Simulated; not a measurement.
# IrO₂: zone-centre modes as displacements

IrO₂ (space group P4₂/mnm, No. 136); a = 4.433 Å and c = 3.136 Å. Drawn are two of the zone-centre modes. The arrows give direction and relative size of each atom's displacement. Modes computed with LDA by linear response (a plane-wave cutoff of 420 eV and 8 × 8 × 12 k-points), at the computed lattice constants.

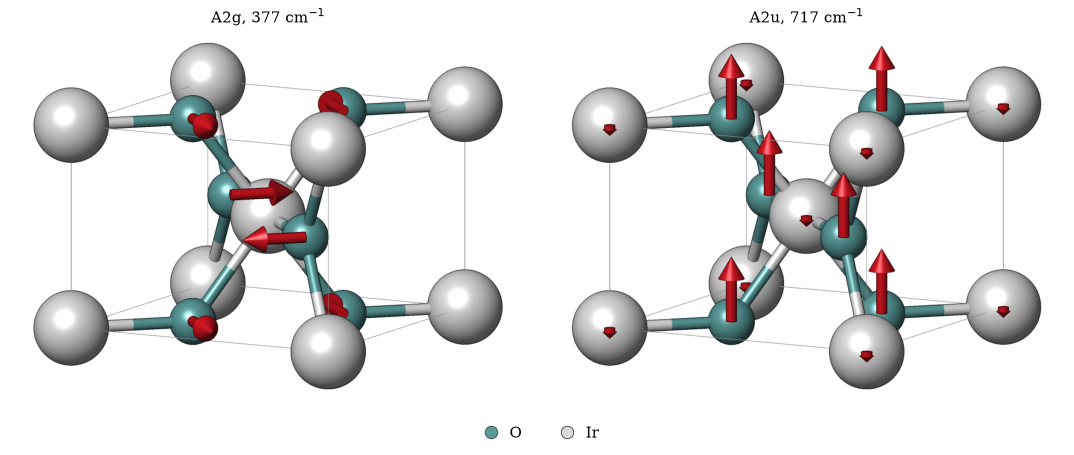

The A2g mode at 377 cm⁻¹: only O atoms move. The A2u mode at 717 cm⁻¹: O has 86 % of the kinetic energy.

Cost of the run (DFPT phonons, LDA, IrO2, 6 atoms, k-mesh 8×8×12, cutoff 420 eV): 32 s of wall time on 8 threads of AMD EPYC 7B13 (Zen 3), shared host.
